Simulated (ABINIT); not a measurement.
## Completion of the band sum in GW: LiBr (P6_3mc)

Wanted: gap and time of LiBr (P6_3mc) with truncated and completed band sums.

Method: LDA and many-body steps on it, plane waves, in ABINIT 10.8.3.

### Step 1. Set-up

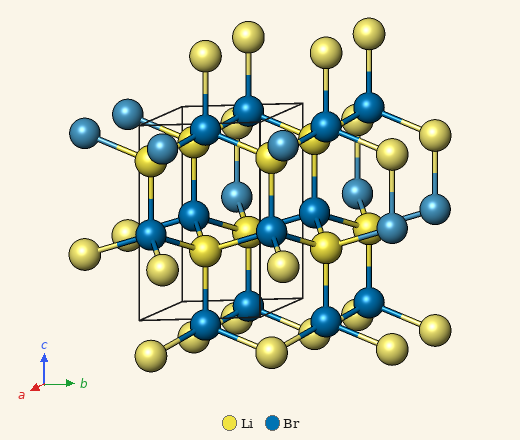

The cell as given, slightly off an axis (lithium yellow, bromine blue). 2×2×1 cells are drawn. Some periodic images of atoms are drawn too.

The cell and positions are those that the Materials Project relaxed with its own functionals (PBE, PBE+U or r2SCAN), kept fixed. This is not the form that LiBr usually takes at ambient conditions.

### Step 2. Empty states on the mesh, 3×3×2 mesh, 93 bands

This step: ABINIT 10.8.3; DFT, LDA, plane waves, norm-conserving pseudopotentials.

The sums over transitions need many empty states on a uniform mesh; this step solves for them.

The input, run.abi:

```
acell 3*1.0 Angstrom
rprim 
  4.139870978409 -0.000000000002 0.000000000000
  -2.069935489203 3.585233435693 0.000000000000
  0.000000000000 0.000000000000 6.693291490000
ntypat 2
znucl 3 35
natom 4
typat 1 1 2 2
xred 
  0.666666666667 0.333333333333 0.876875240000
  0.333333333333 0.666666666667 0.376875240000
  0.666666666667 0.333333333333 0.498122760000
  0.333333333333 0.666666666667 0.998122760000
pp_dirpath "pseudos"
pseudos "Li.upf, Br.upf"
ecut 33
ngkpt 3 3 2
nshiftk 1
shiftk 0 0 0
kptopt 1
chksymbreak 0
iscf -2
irdden 1
istwfk *1
nband 93
nbdbuf 8
tolwfr 1e-09
nstep 60
prtvol 0
indata_prefix "in"
outdata_prefix "out"
tmpdata_prefix "tmp"
```

The run is started by

```bash
> OMP_NUM_THREADS=1 mpirun -n 4 abinit run.abi > log
```

Numbers of over 12 decimals in the logs are rounded to 6 here.

The program printed:

```text
.Version 10.8.3 of ABINIT. v10.8.2 released Aug 2026.

 Symmetries : space group P6_3 m c (#186); Bravais hP (primitive hexag.)
[... echo of the input left out ...]
== DATASET  1 ==================================================================
-   mpi_nproc: 4, omp_nthreads: 1 (-1 if OMP is not activated)

--- !DatasetInfo
iteration_state: {dtset: 1, }
dimensions: {natom: 4, nkpt: 6, mband: 93, nsppol: 1, nspinor: 1, nspden: 1, mpw: 6102, }
cutoff_energies: {ecut:  33.0, pawecutdg:  -1.0, }
[...]
1.45472    1.47908    1.48553    1.48553    1.50293    1.50293    1.52872    1.53234
   1.53234    1.54066    1.56435    1.57118    1.57118    1.60430    1.61123    1.63177
   1.63898    1.63898    1.65290    1.65291    1.67197
 prteigrs : prtvol=0 or 1, do not print more k-points.

== END DATASET(S) ==============================================================
================================================================================

 -outvars: echo values of variables after computation  --------
            nband          93
             nkpt           6
          spgroup         186
 [... the other variables as echoed above ...]

 Calculation completed.
```

It took 52 s on 4 MPI ranks of Arm Neoverse N1, shared host; peak memory 0.36 GiB; 3.5 min of CPU time.

This step gave:

| Property | Result |
| --- | --- |
| gap | 4.634 eV |
| k of the valence top | 0, 0, 0 |
| k of the conduction bottom | 0, 0, 0 |
| least direct gap | 4.634 eV |
| k points computed | 6 |
| lowest point of the top converged band, above the valence top | 43.80 eV |

On this mesh the gap is 4.634 eV.

The density comes from a self-consistent run that is not shown.

### Step 3. Screening, 3×3×2 mesh, 85 bands, screening to 122.5 eV

The RPA dielectric matrix is built and inverted for each q.

This step: RPA screening on LDA, plane waves, norm-conserving pseudopotentials.

run.abi: that of step 2 with these lines changed.

```diff
@@ -22,10 +22,11 @@
 chksymbreak 0
-iscf -2
-irdden 1
 istwfk *1
-nband 93
-nbdbuf 8
-tolwfr 1e-09
-nstep 60
-prtvol 0
+occopt 1
+irdwfk 1
+optdriver 3
+nband 85
+ecuteps 4.5
+inclvkb 2
+awtr 1
+symchi 1
 indata_prefix "in"
```

The program printed:

```text
.Version 10.8.3 of ABINIT. v10.8.2 released Aug 2026.

 Symmetries : space group P6_3 m c (#186); Bravais hP (primitive hexag.)
[... echo of the input left out ...]
== DATASET  1 ==================================================================
-   mpi_nproc: 4, omp_nthreads: 1 (-1 if OMP is not activated)

--- !DatasetInfo
iteration_state: {dtset: 1, }
dimensions: {natom: 4, nkpt: 6, mband: 85, nsppol: 1, nspinor: 1, nspden: 1, mpw: 6102, }
cutoff_energies: {ecut:  33.0, pawecutdg:  -1.0, }
electrons: {nelect:   2.00000000E+01, charge:   0.00000000E+00, occopt:   1.00000000E+00, tsmear:   1.00000000E-02, }

 SCREENING: Calculation of the susceptibility and dielectric matrices

 Based on a program developped by R.W. Godby, V. Olevano, G. Onida, and L. Reining.
 Incorporated in ABINIT by V. Olevano, G.-M. Rignanese, and M. Torrent.
.Using double precision arithmetic ; gwpc =  8

[... cell and pseudopotentials left out ...]
--------------------------------------------------------------------------------

 ==== K-mesh for the wavefunctions ====
 Number of points in the irreducible wedge :     6
[... list of points left out ...]
 Together with 12 symmetry operations and time-reversal symmetry
 yields    18 points in the full Brillouin Zone.

 ==== Q-mesh for the screening function ====
 Number of points in the irreducible wedge :     6
[... list of points left out ...]
 Together with 12 symmetry operations and time-reversal symmetry
 yields    18 points in the full Brillouin Zone.

 setmesh: FFT mesh size selected  =    25x   25x   48
          total number of points  =        30000

 vcoul_init : cutoff-mode = AUXILIARY_FUNCTION
 q-points for optical limit:   1
     1)      0.000010    0.000020    0.000030

- screening: taking advantage of time-reversal symmetry
- Maximum band index for partially occupied states nbvw = 10
- Remaining bands to be divided among processors   nbcw = 75
- Number of bands treated by each node ~18

 Number of electrons calculated from density =   20.0000; Expected =   20.0000
 average of density, n =  0.029832
 r_s =    2.0002
 omega_plasma =   16.6610 [eV]

 calculating chi0 at frequencies [eV] :
  1    0.000000E+00    0.000000E+00
  2    0.000000E+00    1.666097E+01

--------------------------------------------------------------------------------
  q-point number  1        q = ( 0.000000, 0.000000, 0.000000) [r.l.u.]
--------------------------------------------------------------------------------
[... chi0 elements left out ...]
 For q-point:  0.000010 0.000020 0.000030
  dielectric constant =   2.8131
  dielectric constant without local fields =   3.3655

  Average fulfillment of the sum rule on Im[epsilon] for q-point    1 :     72.32  [%]
[... wings left out ...]
  q-point number  2        q = ( 0.333333, 0.000000, 0.000000) [r.l.u.]
--------------------------------------------------------------------------------
[... chi0 elements left out ...]
  Average fulfillment of the sum rule on Im[epsilon] for q-point    2 :     78.01  [%]

 [... 4 further q-points ...]
```

Elapsed: 21 s, on 4 MPI ranks; peak memory 0.83 GiB; 83 s of CPU time.

Numbers from this step:

- ε∞ with local fields, on this mesh, along the program's q direction: 2.813
- the same without local fields: 3.365
- plasma frequency: 16.66 eV
- plane waves in the screening matrix: 313

Local fields lower ε∞ by 16 %. On a Γ-centred mesh this coarse the value itself is usually too large, while a short band sum pulls it down.

### Step 4. 85 bands

The self-energy is evaluated for the states that the input lists, and the levels follow from it, in one-shot runs by the linearised quasiparticle equation.

This step: G0W0 on LDA, plane waves, norm-conserving pseudopotentials.

run.abi: that of step 3 with these lines changed.

```diff
@@ -25,8 +25,15 @@
 irdwfk 1
-optdriver 3
+optdriver 4
 nband 85
+gwcalctyp 0
+ecutsigx 33
+symsigma 1
+nkptgw 1
+kptgw 
+  0.0000000000 0.0000000000 0.0000000000
+bdgw 
+  8 12
 ecuteps 4.5
-inclvkb 2
-awtr 1
-symchi 1
+irdscr 1
+ppmodel 1
 indata_prefix "in"
```

The program printed:

```text
.Version 10.8.3 of ABINIT. v10.8.2 released Aug 2026.

 Symmetries : space group P6_3 m c (#186); Bravais hP (primitive hexag.)
[... echo of the input left out ...]
== DATASET  1 ==================================================================
-   mpi_nproc: 4, omp_nthreads: 1 (-1 if OMP is not activated)

--- !DatasetInfo
iteration_state: {dtset: 1, }
dimensions: {natom: 4, nkpt: 6, mband: 85, nsppol: 1, nspinor: 1, nspden: 1, mpw: 6102, }
cutoff_energies: {ecut:  33.0, pawecutdg:  -1.0, }
electrons: {nelect:   2.00000000E+01, charge:   0.00000000E+00, occopt:   1.00000000E+00, tsmear:   1.00000000E-02, }

 SIGMA: Calculation of the GW corrections

 Based on a program developped by R.W. Godby, V. Olevano, G. Onida, and L. Reining.
 Incorporated in ABINIT by V. Olevano, G.-M. Rignanese, and M. Torrent.
.Using double precision arithmetic ; gwpc =  8

[... cell and pseudopotentials left out ...]
--------------------------------------------------------------------------------

 ==== K-mesh for the wavefunctions ====
 Number of points in the irreducible wedge :     6
[... list of points left out ...]
 Together with 12 symmetry operations and time-reversal symmetry
 yields    18 points in the full Brillouin Zone.

 ==== Q-mesh for screening function ====
 Number of points in the irreducible wedge :     6
[... list of points left out ...]
 Together with 12 symmetry operations and time-reversal symmetry
 yields    18 points in the full Brillouin Zone.

 vcoul_init : cutoff-mode = AUXILIARY_FUNCTION
 q-points for optical limit:   1
     1)      0.000010    0.000020    0.000030
 setmesh: FFT mesh size selected  =    36x   36x   72
          total number of points  =        93312

 Number of electrons calculated from density =   20.0000; Expected =   20.0000
 average of density, n =  0.029832
 r_s =    2.0002
 omega_plasma =   16.6610 [eV]

 === KS Band Gaps ===
  >>>> For spin  1
   Minimum direct gap =   4.6339 [eV], located at k-point      :   0.0000  0.0000  0.0000
   Fundamental gap    =   4.6339 [eV], Top of valence bands at :   0.0000  0.0000  0.0000
                                       Bottom of conduction at :   0.0000  0.0000  0.0000
 SIGMA fundamental parameters:
 PLASMON POLE MODEL  1
 number of plane-waves for SigmaX                 6039
 number of plane-waves for SigmaC and W            313
 number of plane-waves for wavefunctions          6039
 number of bands                                    85
 number of independent spin polarizations            1
 number of spinorial components                      1
 number of k-points in IBZ                           6
 number of q-points in IBZ                           6
 number of symmetry operations                      12
 number of k-points in BZ                           18
 number of q-points in BZ                           18
 number of frequencies for dSigma/dE                 9
 frequency step for dSigma/dE [eV]                0.25
 number of omega for Sigma on real axis              0
 max omega for Sigma on real axis  [eV]           0.00
 zcut for avoiding poles [eV]                     0.10

 EPSILON^-1 parameters (SCR file):
 dimension of the eps^-1 matrix on file            313
 dimension of the eps^-1 matrix used               313
 number of plane-waves for wavefunctions          6039
 number of bands                                    85
 number of q-points in IBZ                           6
 number of frequencies                               2
 number of real frequencies                          1
 number of imag frequencies                          1

 matrix elements of self-energy operator (all in [eV])

 Perturbative Calculation

--- !SelfEnergy_ee
iteration_state: {dtset: 1, }
kpoint     : [   0.000,    0.000,    0.000, ]
spin       : 1
KS_gap     :    4.634
QP_gap     :    7.072
Delta_QP_KS:    2.438
data: !SigmaeeData |
     Band     E0 <VxcDFT>   SigX SigC(E0)      Z dSigC/dE  Sig(E)    E-E0       E
        8  -1.089 -12.919 -16.584   2.080   0.813  -0.230 -14.208  -1.288  -2.377
        9  -1.089 -12.919 -16.584   2.080   0.813  -0.230 -14.208  -1.288  -2.377
       10  -1.047 -12.934 -16.521   2.043   0.814  -0.229 -14.191  -1.257  -2.304
       11   3.587  -7.533  -3.325  -2.822   0.852  -0.173  -6.352   1.181   4.768
       12   5.619  -8.015  -3.455  -2.941   0.847  -0.180  -6.643   1.372   6.991

== END DATASET(S) ==============================================================
================================================================================

 -outvars: echo values of variables after computation  --------
           etotal      0.0000000000E+00
            nband          85
             nkpt           6
          spgroup         186
 [... the other variables as echoed above ...]

 Calculation completed.
```

Elapsed: 8.9 s, on 4 MPI ranks; peak memory 0.7 GiB.

This step gave:

| Item | Value |
| --- | --- |
| G0W0 gap on the points computed | 7.072 eV |
| starting gap on the mesh | 4.634 eV |
| k of the valence top | 0, 0, 0 |
| k of the conduction bottom | 0, 0, 0 |
| Z at the valence top | 0.814 |
| Z at the conduction bottom | 0.852 |
| least direct G0W0 gap on the computed points | 7.072 eV |

The gap on the mesh goes from 4.63 eV to 7.07 eV, a correction of +2.44 eV.

### Step 5. Screening, 3×3×2 mesh, 18 bands, screening to 122.5 eV

This step: RPA screening on LDA, plane waves, norm-conserving pseudopotentials.

run.abi: that of step 4 with these lines changed.

```diff
@@ -25,15 +25,8 @@
 irdwfk 1
-optdriver 4
-nband 85
-gwcalctyp 0
-ecutsigx 33
-symsigma 1
-nkptgw 1
-kptgw 
-  0.0000000000 0.0000000000 0.0000000000
-bdgw 
-  8 12
+optdriver 3
+nband 18
 ecuteps 4.5
-irdscr 1
-ppmodel 1
+inclvkb 2
+awtr 1
+symchi 1
 indata_prefix "in"
```

The program printed:

```text
.Version 10.8.3 of ABINIT. v10.8.2 released Aug 2026.

 Symmetries : space group P6_3 m c (#186); Bravais hP (primitive hexag.)
[... echo of the input left out ...]
== DATASET  1 ==================================================================
-   mpi_nproc: 4, omp_nthreads: 1 (-1 if OMP is not activated)

--- !DatasetInfo
iteration_state: {dtset: 1, }
dimensions: {natom: 4, nkpt: 6, mband: 18, nsppol: 1, nspinor: 1, nspden: 1, mpw: 6102, }
cutoff_energies: {ecut:  33.0, pawecutdg:  -1.0, }
electrons: {nelect:   2.00000000E+01, charge:   0.00000000E+00, occopt:   1.00000000E+00, tsmear:   1.00000000E-02, }

 SCREENING: Calculation of the susceptibility and dielectric matrices

 Based on a program developped by R.W. Godby, V. Olevano, G. Onida, and L. Reining.
 Incorporated in ABINIT by V. Olevano, G.-M. Rignanese, and M. Torrent.
.Using double precision arithmetic ; gwpc =  8

[... cell and pseudopotentials left out ...]
--------------------------------------------------------------------------------

 ==== K-mesh for the wavefunctions ====
 Number of points in the irreducible wedge :     6
[... list of points left out ...]
 Together with 12 symmetry operations and time-reversal symmetry
 yields    18 points in the full Brillouin Zone.

 ==== Q-mesh for the screening function ====
 Number of points in the irreducible wedge :     6
[... list of points left out ...]
 Together with 12 symmetry operations and time-reversal symmetry
 yields    18 points in the full Brillouin Zone.

 setmesh: FFT mesh size selected  =    25x   25x   48
          total number of points  =        30000

 vcoul_init : cutoff-mode = AUXILIARY_FUNCTION
 q-points for optical limit:   1
     1)      0.000010    0.000020    0.000030

- screening: taking advantage of time-reversal symmetry
- Maximum band index for partially occupied states nbvw = 10
- Remaining bands to be divided among processors   nbcw = 8
- Number of bands treated by each node ~2

 Number of electrons calculated from density =   20.0000; Expected =   20.0000
 average of density, n =  0.029832
 r_s =    2.0002
 omega_plasma =   16.6610 [eV]

 calculating chi0 at frequencies [eV] :
  1    0.000000E+00    0.000000E+00
  2    0.000000E+00    1.666097E+01

--------------------------------------------------------------------------------
  q-point number  1        q = ( 0.000000, 0.000000, 0.000000) [r.l.u.]
--------------------------------------------------------------------------------
[... chi0 elements left out ...]
 For q-point:  0.000010 0.000020 0.000030
  dielectric constant =   2.7222
  dielectric constant without local fields =   3.0460

  Average fulfillment of the sum rule on Im[epsilon] for q-point    1 :     19.31  [%]
[... wings left out ...]
  q-point number  2        q = ( 0.333333, 0.000000, 0.000000) [r.l.u.]
--------------------------------------------------------------------------------
[... chi0 elements left out ...]
  Average fulfillment of the sum rule on Im[epsilon] for q-point    2 :     27.93  [%]

 [... 4 further q-points ...]
```

The job ended after 5.4 s (4 MPI ranks; peak memory 0.48 GiB).

This step gave:

```
ε∞ with local fields, on this mesh, along the program's q direction : 2.722
the same without local fields                                       : 3.046
plasma frequency                                                    : 16.66 eV
plane waves in the screening matrix                                 : 313
```

[end of part 1 of 2]

[Paths, hosts, dates, memory and timing lines, banners, echoed tables and standing remarks are left out of the program output.]

[Logs are printed without paths, hosts, clocks, repeated set-up lines and the standing remarks that a program may print on its own settings, such as how far it seeks lower states.]

[Runs of the session that timed out or met a known fault of the program may be left out.]

[Hosts, paths, dates, database ids (printed as entryN), source tags and the programs' standing remarks are cut or masked in the printed files.]

[G0W0 gaps are taken among the corrected bands and points alone; a level outside them can change the order at an edge.]

[Where the unnamed code stands beside ABINIT at settings called matched, ABINIT's density can come from a denser mesh and the files from another edition; pairs whose starting gaps differed by over 0.03 eV were left out, so agreement reads better than it is.]
